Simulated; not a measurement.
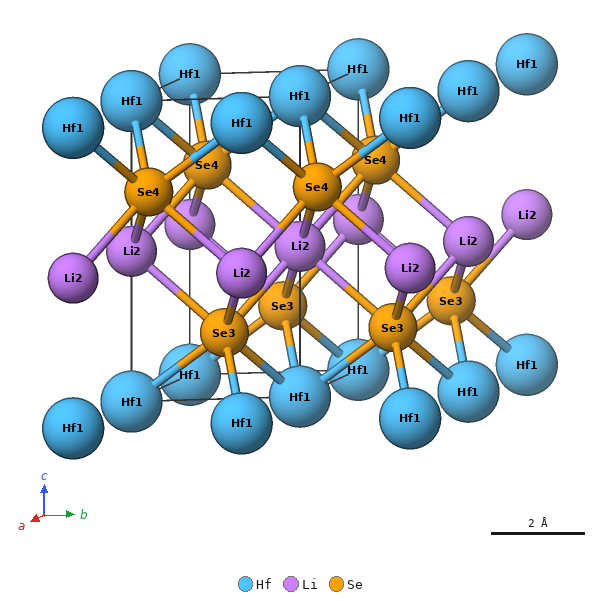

Figure 1. The structure (ball-and-stick view of the cell of the calculation, repeated 2 × 2 × 1, seen slightly off an axis; atoms are numbered from 1 in the order of the input). An atom can appear more than once, as a periodic image.

LiHfSe$_{2}$: single-point calculation

- system: LiHfSe$_{2}$ (P-3m1, 4 atoms in the cell)
- method: DFT PBE, scalar-relativistic, plane waves, PAW, no spin polarisation

The structure derives from a Materials Project entry. Figures and captions count atoms from 1; the log counts them from 0 in places.

**The input**
```yaml
crystal:
  lattice:
    - [3.7059774155, 0.0, 0.0]
    - [-1.8529887077, 3.2094705876, 0.0]
    - [0.0, 0.0, 6.5995637892]
  atoms:
    - { symbol: Hf, position: [0.0, 0.0, 0.0] }
    - { symbol: Li, position: [0.0, 0.0, 0.5] }
    - { symbol: Se, position: [0.3333333333, 0.6666666667, 0.24830339] }
    - { symbol: Se, position: [0.6666666667, 0.3333333333, 0.75169661] }
basis:
  ecutwfc: 420
  ecutrho_ratio: 4
kpoints:
  mp_grid: { grid: [10, 10, 6] }
hamiltonian:
  xc: pbe
scf:
  occupations: { method: gaussian, width: 0.05 }
output:
  forces: true
  stress: true
  eigenvalues: true
```

Run on 8 threads of Arm Neoverse V1, 24 GiB of memory available, shared host.

Launched with:
```bash
dft run input.yaml --threads 8 --pin off --max-ram 15360MiB --backend cpu --events-out ev --progress --plain --runs-dir out
```

**Log**
```
Engine: dft, aarch64-unknown-linux-gnu
Pseudopotentials: kind: paw
Pseudopotential: Hf, paw, valence charge 26, recommended cutoff 420 eV (normal), Hf.paw
Pseudopotential: Li, paw, valence charge 3, recommended cutoff 420 eV (normal), Li.paw
Pseudopotential: Se, paw, valence charge 16, recommended cutoff 420 eV (normal), Se.paw
Functional definition: PBE
  parameter kappa = 0.804
  parameter beta = 0.06672455060314922
  exchange = pbe_x(kappa = kappa, mu = beta*pi^2/3)
  correlation = pbe_c(beta = beta)
Crystal: 4 atoms, lattice volume = 78.497 Å³
Basis set: ecut = 420 eV, 1535 PW (Γ), exchange–correlation on 50×50×90 points (8 copies of the dense FFT grid, shifted against one another)
Bands: 37, of which v1, the nominal top of the filled ones, is band 31 counted from 1 (30 counted from 0)
Symmetry: 12 space group operations
Space group: P-3m1 (ITA 164), of the structure as read, at distance tolerance 4.3e-5 Å
k-points: 72 of 600
Non-local potential: Hf, projectors of the file, l = 0: 3, l = 1: 2, l = 2: 2, l = 3: 3
Non-local potential: Li, projectors of the file, l = 0: 3, l = 1: 2, l = 2: 1
Non-local potential: Se, projectors of the file, l = 0: 2, l = 1: 2, l = 2: 3, l = 3: 1
PAW form: soft (Blöchl's): semilocal exchange-correlation on the pseudo side does not see the compensation charge
PAW one-centre angular grid: Hf, 590 points (default); XC on 64 Gauss nodes
PAW one-centre angular grid: Li, 110 points (default); XC on 64 Gauss nodes
PAW one-centre angular grid: Se, 590 points (default); XC on 64 Gauss nodes
Initial density: superposition of atomic densities (neutral atoms: chi_scale 0, normalization atom), corrected by the library's trained network
Initial wavefunctions: pseudopotential atomic-orbital guess
Functional: x = pbe(κ = 0.804, μ = 0.2195149727645171), c = pbe(β = 0.06672455060314922)
SCF iter   1: F=—  HF=-26869.364570 eV  |F-HF|=—  |Δ(HF+E_count)|=         —  Δρ=1.20e-3  dr2=1.31e-3  ethr=1.77e-3  ⟨swp⟩=5.7  Hψ=9041  notcnv=0
preconditioner: auto → LDOS  [metal: Δε(μ)=0.071 eV  Ē_g=12.343 eV  σ=0.050 eV  W_gap=0.50  n_scr=22 (ndim 8)  ℏωp=23.3 eV  f_vac=0.024  D(μ)=1.39/eV (n_scr^D=2)  β→1.0]
SCF iter   2: F=—  HF=-26869.365650 eV  |F-HF|=—  |Δ(HF+E_count)|=   1.08e-3  Δρ=4.91e-4  dr2=4.24e-4  ethr=2.15e-6  ⟨swp⟩=2.0  Hψ=5441  notcnv=0
SCF iter   3: F=—  HF=-26869.365588 eV  |F-HF|=—  |Δ(HF+E_count)|=   6.23e-5  Δρ=1.81e-4  dr2=7.14e-5  ethr=6.95e-7  ⟨swp⟩=2.0  Hψ=3666  notcnv=0
SCF iter   4: F=—  HF=-26869.365545 eV  |F-HF|=—  |Δ(HF+E_count)|=   4.30e-5  Δρ=5.27e-5  dr2=5.80e-6  ethr=1.17e-7  ⟨swp⟩=2.0  Hψ=3356  notcnv=0
SCF iter   5: F=—  HF=-26869.365544 eV  |F-HF|=—  |Δ(HF+E_count)|=   6.16e-7  Δρ=1.43e-5  dr2=2.80e-7  ethr=9.51e-9  ⟨swp⟩=2.0  Hψ=3001  notcnv=0
SCF iter   6: F=-26869.365544 eV  HF=-26869.365544 eV  |F-HF|=2.85e-8  |Δ(HF+E_count)|=   6.58e-8  Δρ=5.87e-6  dr2=2.06e-8  ethr=1.64e-10  ⟨swp⟩=7.1  Hψ=10779  notcnv=0
SCF 1 converged in 6 iterations: F = -26869.365544 eV  dr2 = 2.06e-8
  greatest PAW one-centre occupation: 1.000 electrons in one spin orbital (limit 2), on the Se atom at site 3 (counted from 0), in its partial waves of l = 2
SCF converged after 6 iterations
Free energy (F): -26869.365544 eV
Harris-Foulkes:  -26869.365544 eV  (|F-HF|=2.85e-8)
Internal energy: -26869.363808 eV  (E = F + TS)
E sigma→0 (E₀):  -26869.364676 eV
Entropy (-TS):   -0.001736 eV (-0.434 meV/atom)
Fermi energy:    12.527260 eV
--- Per-component energies (eV) ---
  E_band       = -902.630424
  E_kinetic    = 684.580364
  E_local      = -12039.181613  (includes V_loc(G=0)·N_el)
  E_nonlocal   = -2470.228115
  E_hartree    = 5774.314245
  E_xc         = -520.973992
  E_vxc        = -479.008968  (∫ρ·V_xc dr)
  E_paw        = -10769.348962  (= ΣΔE_a)
  E_vpaw       = 1852.578724  (= ΣTr[D̂ρ^β])
  E_aug_tail   = -0.001172  (compensation charges beyond the density's cutoff)
  E_ewald      = -7528.524563
  E_smearing   = -0.001736  (= −TS)
  E_closure    = -0.000000  (closes the sum)
  Σ components = -26869.365544   (vs F -26869.365544, Δ=0.00e0)
--- Forces (eV/Å), atoms counted from 1 ---
  atom   1  Hf    -0.00000000     0.00000000     0.00000000
  atom   2  Li     0.00000000    -0.00000000     0.00000000
  atom   3  Se    -0.00000000     0.00000000     0.23479216
  atom   4  Se     0.00000000    -0.00000000    -0.23479216
  max |Σ_I F_I| component: 2.78e-17 eV/Å
--- Stress (GPa, compression-positive) ---
        1.369618       0.000000      -0.000000
        0.000000       1.369618       0.000000
       -0.000000       0.000000       2.188145
  P = ⅓ Tr σ = 1.6425 GPa (16.425 kbar)
--- Band table (eV; the first three rows and the last of 72) ---
  k-point 0: bands = ["-50.5763", "-35.7712", "-35.7712", "-35.7711", "-35.7711", "-35.7661", "-35.7658", "-35.7604", "-35.7604", "-35.7604", "-35.7604", "-34.5741", "-19.2255", "-19.2183", "-19.2183", "-2.4117", "-1.3571", "-0.5455", "-0.5427", "-0.5427", "-0.5418", "-0.5183", "-0.5183", "-0.4787", "5.7327", "8.9937", "8.9937", "10.2376", "11.0381", "11.0381", "12.6258", "13.1321", "13.1321", "14.9099", "15.7171", "15.7171", "15.8015"]
  k-point 1: bands = ["-50.5763", "-35.7712", "-35.7712", "-35.7711", "-35.7711", "-35.7660", "-35.7658", "-35.7604", "-35.7604", "-35.7604", "-35.7604", "-34.5741", "-19.2255", "-19.2183", "-19.2183", "-2.3706", "-1.4158", "-0.5464", "-0.5427", "-0.5427", "-0.5418", "-0.5183", "-0.5183", "-0.4856", "5.9181", "9.0020", "9.0020", "9.7218", "11.0140", "11.0140", "12.8951", "13.1148", "13.1148", "15.1377", "15.7922", "15.7922", "15.9915"]
  k-point 2: bands = ["-50.5763", "-35.7713", "-35.7713", "-35.7711", "-35.7711", "-35.7660", "-35.7659", "-35.7604", "-35.7604", "-35.7604", "-35.7604", "-34.5741", "-19.2255", "-19.2183", "-19.2183", "-2.2694", "-1.5530", "-0.5485", "-0.5427", "-0.5427", "-0.5418", "-0.5183", "-0.5183", "-0.4969", "6.3985", "8.7997", "9.0190", "9.0190", "10.9664", "10.9664", "13.0796", "13.0796", "13.1190", "15.8576", "15.9578", "15.9578", "16.3650"]
  k-point 71: bands = ["-50.5711", "-35.7716", "-35.7714", "-35.7713", "-35.7709", "-35.7654", "-35.7654", "-35.7602", "-35.7599", "-35.7598", "-35.7597", "-34.5722", "-19.3365", "-19.3072", "-19.1875", "-1.1231", "-1.0777", "-0.5623", "-0.5511", "-0.5259", "-0.5239", "-0.5170", "-0.4801", "-0.4449", "6.6838", "7.0966", "7.4798", "8.2104", "8.7042", "8.7773", "13.2718", "13.3753", "14.3551", "16.0838", "17.0769", "17.7284", "17.7426"]
```

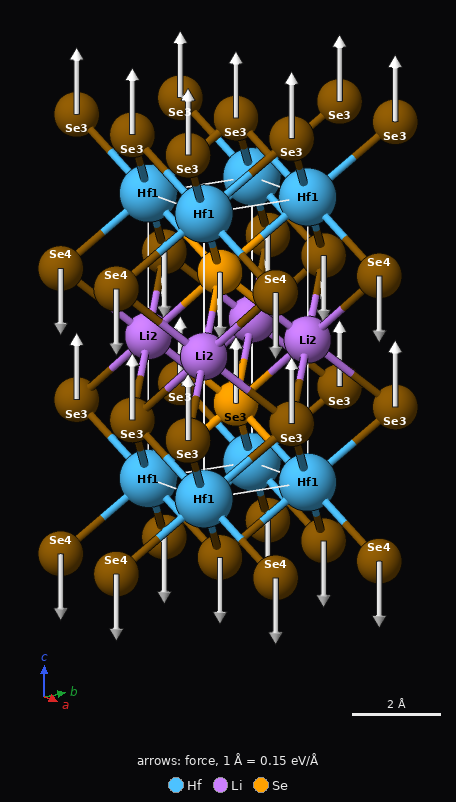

Figure 2. Forces on the atoms as white arrows (ball-and-stick view of the cell of the calculation, seen slightly off an axis; neighbours outside the cell are drawn fainter; atoms are numbered from 1 in the order of the input). The largest act on Se3, Se4 (0.23 eV/Å). The geometry is not a stationary point of this energy.

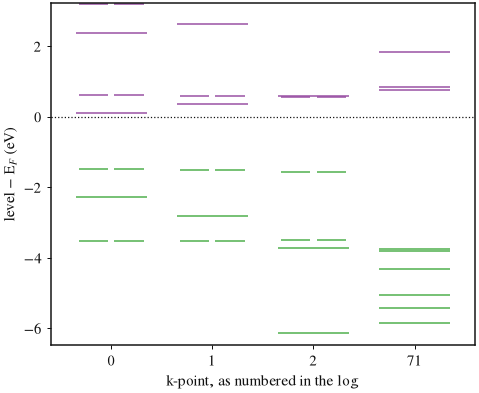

Figure 3. Kohn–Sham levels near the Fermi level (dotted) at the few k-points that the log prints; levels within 0.02 eV of each other stand side by side. The system is metallic on the full mesh.

**Summary**

```json
{"quantity": "outcome", "value": "converged"}
{"quantity": "space group (tolerance 0.01 Å)", "value": "P-3m1 (164)"}
{"quantity": "electrons treated", "value": "61"}
{"quantity": "free energy", "value": "−26869.3655 eV"}
{"quantity": "Fermi energy", "value": "12.527 eV"}
{"quantity": "gap on the k-point mesh", "value": "none (metallic)"}
{"quantity": "pressure", "value": "1.64 GPa"}
{"quantity": "largest force (length of the vector)", "value": "0.235 eV/Å"}
{"quantity": "wall time", "value": "1.4 s (CPU time 9.5 s)"}
{"quantity": "peak memory", "value": "0.56 GiB"}
```

**Remarks**

Spin–orbit coupling is left out, which matters for Hf.
